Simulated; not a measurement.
Single-point calculation, with input and output: MgI₂

MgI₂ (P-3m1, 3 atoms in the cell), computed with DFT PBE, scalar-relativistic, plane waves, PAW, no spin polarisation.

The structure derives from an entry of the Crystallography Open Database. Figures and captions count atoms from 1; the log counts them from 0 in places.

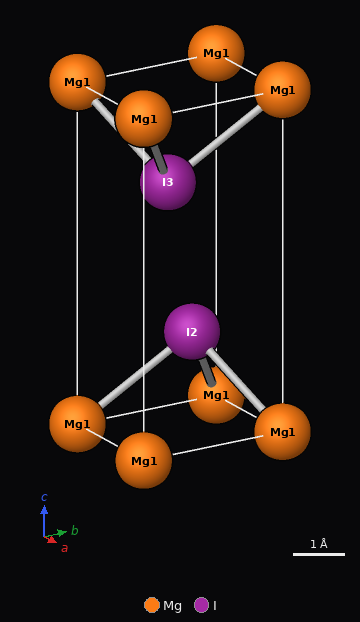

Fig. 1: The structure (ball-and-stick view of the cell of the calculation, seen slightly off an axis; atoms are numbered from 1 in the order of the input). Near neighbours in the crystal (not all of them lie inside the picture): Mg has 6 I at 2.94 Å; I has 3 Mg at 2.94 Å.

## Input file
```yaml
crystal:
  lattice:
    - [4.14, 0.0, 0.0]
    - [-2.07, 3.5853451717, 0.0]
    - [0.0, 0.0, 6.88]
  atoms:
    - { symbol: Mg, position: [0.0, 0.0, 0.0] }
    - { symbol: I, position: [0.3333333333, 0.6666666667, 0.25] }
    - { symbol: I, position: [0.6666666667, 0.3333333333, 0.75] }
basis:
  ecutwfc: 420
  fft_grid_basis: typed
kpoints:
  mp_grid: { grid: [9, 9, 4] }
hamiltonian:
  xc: pbe
  pseudopotentials: { kind: paw }
scf:
  occupations: { method: gaussian, width: 0.05 }
  n_extra_bands: 6
output:
  forces: true
  stress: false
  eigenvalues: true
  bader: false
  write_density: false
  volumetric_format: npy
  band_densities:
    - { e_range: [-2.34, -1.73] }
    - { e_range: [1.73, 2.34] }
    - { e_range: [-5.35, -4.13] }
    - { e_range: [-4.13, -2.94] }
    - { e_range: [-5.36, -1.71] }
    - { e_range: [-13.8, -12.82] }
  dos:
    e_range: [-30, 8]
    de: 0.02
    method: { smearing: { sigma: 0.03, scheme: gaussian } }
    projected: { site_lists: { I: [I], Mg: [Mg] } }
checkpoint:
  read: start.run
  write: ck
  compress: false
  write_wavefunctions: false
  write_every: 100000
```

Hardware: 1 thread of Arm Neoverse N1, 98 GiB of memory available, shared host.

Launch command:
```bash
dft run input.yaml --threads 1 --pin off --max-ram 2560MiB --backend cpu --events-out ev --progress --plain --runs-dir out
```

## Output
```
scf.n_extra_bands = 6 over 22 filled bands (N_el = 44.0): the run solves 28 bands
Engine: dft, aarch64-unknown-linux-gnu
Pseudopotentials: kind: paw
Pseudopotential: Mg, paw, valence charge 10, recommended cutoff 420 eV (normal), Mg.paw
Pseudopotential: I, paw, valence charge 17, recommended cutoff 420 eV (normal), I.paw
Functional definition: PBE
  parameter kappa = 0.804
  parameter beta = 0.06672455060314922
  exchange = pbe_x(kappa = kappa, mu = beta*pi^2/3)
  correlation = pbe_c(beta = beta)
Crystal: 3 atoms, lattice volume = 102.122 Å³
Basis set: ecut = 420 eV, 1979 PW (Γ), exchange–correlation on 60×60×96 points (8 copies of the dense FFT grid, shifted against one another)
Bands: 28, of which v1, the nominal top of the filled ones, is band 22 counted from 1 (21 counted from 0)
Symmetry: 12 space group operations
Space group: P-3m1 (ITA 164), of the structure as read, at distance tolerance 4.7e-5 Å
k-points: 43 of 324
Non-local potential: Mg, projectors of the file, l = 0: 3, l = 1: 2, l = 2: 1
Non-local potential: I, projectors of the file, l = 0: 2, l = 1: 2, l = 2: 2, l = 3: 2
PAW form: soft (Blöchl's): semilocal exchange-correlation on the pseudo side does not see the compensation charge
PAW one-centre angular grid: Mg, 110 points (default); XC on 64 Gauss nodes
PAW one-centre angular grid: I, 590 points (default); XC on 64 Gauss nodes
Initial density: read from a saved state, or passed on in memory by an earlier SCF of this step, an earlier step, the calling program or the single point that the run made first
Stability of the state it starts from, as read at its close in the unpolarized treatment: not read negative (Ritz values of 1 − χ₀K, real part plus size of imaginary part, from 0.92 to 1.7, by its mixing steps under the symmetry group of the SCF that read it)
Initial wavefunctions: pseudopotential atomic-orbital guess
Functional: x = pbe(κ = 0.804, μ = 0.2195149727645171), c = pbe(β = 0.06672455060314922)
iter 1 solved again at ethr=1.03e-6 eV; its pass at ethr=3.10e-3 eV (dr2=4.54e-4 eV) is discarded
SCF iter   1: F=—  HF=-16952.765729 eV  |F-HF|=—  |Δ(HF+E_count)|=         —  Δρ=2.18e-6  dr2=9.60e-9  ethr=1.03e-6  ⟨swp⟩=2.8  Hψ=8731  notcnv=0
eigensolver tolerance schedule: the retry pair's looser diagonalisation over-reported the residual by 47303.89 of it (diagonalisation noise at an unbounded share of the residual, at the tolerance the schedule requests for it); recorded, not acted on — ethr = c·dr2/N_el stays at c = 1.0e-1
preconditioner: auto → Resta (q_TF=auto, 2.371 Å⁻¹)  ε∞=3.0  [insulator: Δε(μ)=3.483 eV  Ē_g=10.508 eV  σ=0.050 eV  W_gap=1.00  n_scr=22 (ndim 8)  ℏωp=14.7 eV  f_vac=0.078  D(μ)=0.00/eV (n_scr^D=0)  ε∞_Penn≈3.0]
SCF iter   2: F=—  HF=-16952.765731 eV  |F-HF|=—  |Δ(HF+E_count)|=   2.41e-6  Δρ=1.17e-6  dr2=2.17e-9  ethr=2.18e-11  ⟨swp⟩=9.6  Hψ=6388  notcnv=0
SCF iter   3: F=-16952.765731 eV  HF=-16952.765731 eV  |F-HF|=1.42e-9  |Δ(HF+E_count)|=   1.03e-9  Δρ=6.67e-7  dr2=6.52e-10  ethr=4.93e-12  ⟨swp⟩=2.2  Hψ=3477  notcnv=0
SCF 1 converged in 3 iterations: F = -16952.765731 eV  dr2 = 6.52e-10
  greatest PAW one-centre occupation: 1.000 electrons in one spin orbital (limit 2), on the Mg atom at site 0 (counted from 0), in its partial waves of l = 0
SCF converged after 3 iterations
Free energy (F): -16952.765731 eV
Harris-Foulkes:  -16952.765731 eV  (|F-HF|=1.42e-9)
Internal energy: -16952.765731 eV  (E = F + TS)
E sigma→0 (E₀):  -16952.765731 eV
Fermi energy:    6.706785 eV
--- Per-component energies (eV) ---
  E_band       = -1121.529656
  E_kinetic    = 453.621412
  E_local      = -5732.972236  (includes V_loc(G=0)·N_el)
  E_nonlocal   = -85.771049
  E_hartree    = 2700.933476
  E_xc         = -285.121823
  E_vxc        = -294.631700  (∫ρ·V_xc dr)
  E_paw        = -9926.202712  (= ΣΔE_a)
  E_vpaw       = -863.642294  (= ΣTr[D̂ρ^β])
  E_aug_tail   = -0.000018  (compensation charges beyond the density's cutoff)
  E_ewald      = -4077.252780
  E_smearing   = -0.000000  (= −TS)
  E_closure    = 0.000000  (closes the sum)
  Σ components = -16952.765731   (vs F -16952.765731, Δ=0.00e0)
--- Forces (eV/Å), atoms counted from 1 ---
  atom   1  Mg     0.00000000     0.00000000     0.00000000
  atom   2  I      0.00000000     0.00000000    -0.24532585
  atom   3  I      0.00000000    -0.00000000     0.24532585
  max |Σ_I F_I| component: 2.63e-31 eV/Å
--- Band table (eV; the first three rows and the last of 43) ---
  k-point 0: bands = ["-70.3221", "-38.6669", "-38.6669", "-38.6667", "-38.6667", "-38.6617", "-38.6617", "-38.6613", "-38.6613", "-38.6590", "-38.6587", "-37.0759", "-37.0759", "-37.0723", "-7.0656", "-6.3872", "1.3772", "4.6004", "4.6004", "4.9421", "4.9658", "4.9658", "8.6077", "9.8332", "11.7907", "11.7907", "12.4104", "13.2490"]
  k-point 1: bands = ["-70.3221", "-38.6669", "-38.6669", "-38.6666", "-38.6666", "-38.6617", "-38.6617", "-38.6614", "-38.6614", "-38.6589", "-38.6587", "-37.0759", "-37.0759", "-37.0723", "-6.9933", "-6.4840", "1.7150", "4.2400", "4.6464", "4.6464", "4.9178", "4.9178", "9.1700", "9.8811", "11.6819", "11.6819", "12.5385", "13.0443"]
  k-point 2: bands = ["-70.3221", "-38.6670", "-38.6670", "-38.6666", "-38.6666", "-38.6616", "-38.6616", "-38.6615", "-38.6615", "-38.6588", "-38.6588", "-37.0759", "-37.0759", "-37.0723", "-6.8758", "-6.6257", "2.2918", "3.3867", "4.7224", "4.7224", "4.8396", "4.8396", "9.6764", "9.9013", "11.5920", "11.5920", "12.7188", "12.8758"]
  k-point 42: bands = ["-70.3220", "-38.6665", "-38.6662", "-38.6662", "-38.6662", "-38.6618", "-38.6618", "-38.6617", "-38.6616", "-38.6583", "-38.6583", "-37.0768", "-37.0768", "-37.0717", "-6.1865", "-6.1865", "1.9196", "2.2442", "2.2442", "2.7313", "4.4137", "4.4137", "9.6599", "10.5705", "10.5705", "12.1789", "13.3625", "13.7682"]
--- Band densities, each state counted as filled ---
  window                                       electrons  max residual (eV)  cut levels
  e_range: [-2.34, -1.73]                       2.203704             2.1e-6           0
  e_range: [1.73, 2.34]                         0.685185             1.7e-4           0
  e_range: [-5.35, -4.13]                       3.296296             1.2e-6           0
  e_range: [-4.13, -2.94]                       3.327160             1.7e-6           0
  e_range: [-5.36, -1.71]                      12.000000             2.1e-6           0
  e_range: [-13.8, -12.82]                      4.000000             2.3e-6           0
```

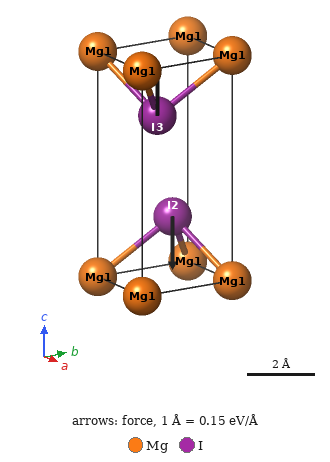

Fig. 2: Forces on the atoms as black arrows (ball-and-stick view of the cell of the calculation, seen slightly off an axis; atoms are numbered from 1 in the order of the input). The largest act on I2, I3 (0.25 eV/Å). The geometry is not a stationary point of this energy.

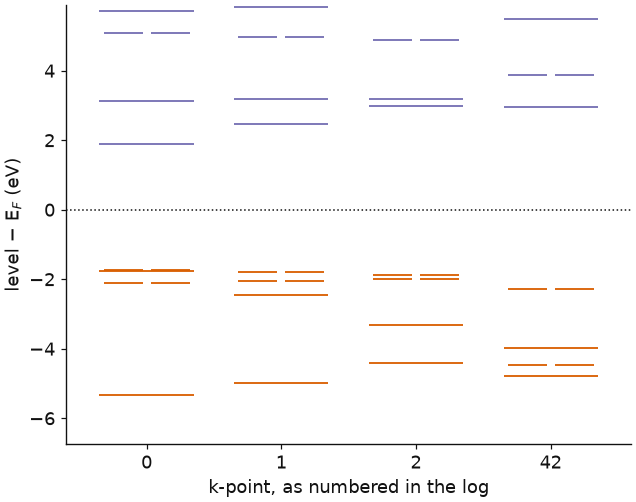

Fig. 3: Kohn–Sham levels near the Fermi level (dotted) at the few k-points that the log prints; levels within 0.02 eV of each other stand side by side. Among these points the highest filled and lowest empty levels are 3.64 eV apart; the gap on the full mesh, 3.48 eV, has an edge at a point that isn't printed.

## Results in brief

```json
{"quantity": "outcome", "value": "converged"}
{"quantity": "space group (tolerance 0.01 Å)", "value": "P-3m1 (164)"}
{"quantity": "electrons treated", "value": "44"}
{"quantity": "free energy", "value": "−16952.7657 eV"}
{"quantity": "Fermi energy", "value": "6.707 eV"}
{"quantity": "gap on the k-point mesh", "value": "3.48 eV"}
{"quantity": "largest force (length of the vector)", "value": "0.245 eV/Å"}
{"quantity": "wall time", "value": "11 s"}
{"quantity": "peak memory", "value": "0.38 GiB"}
```
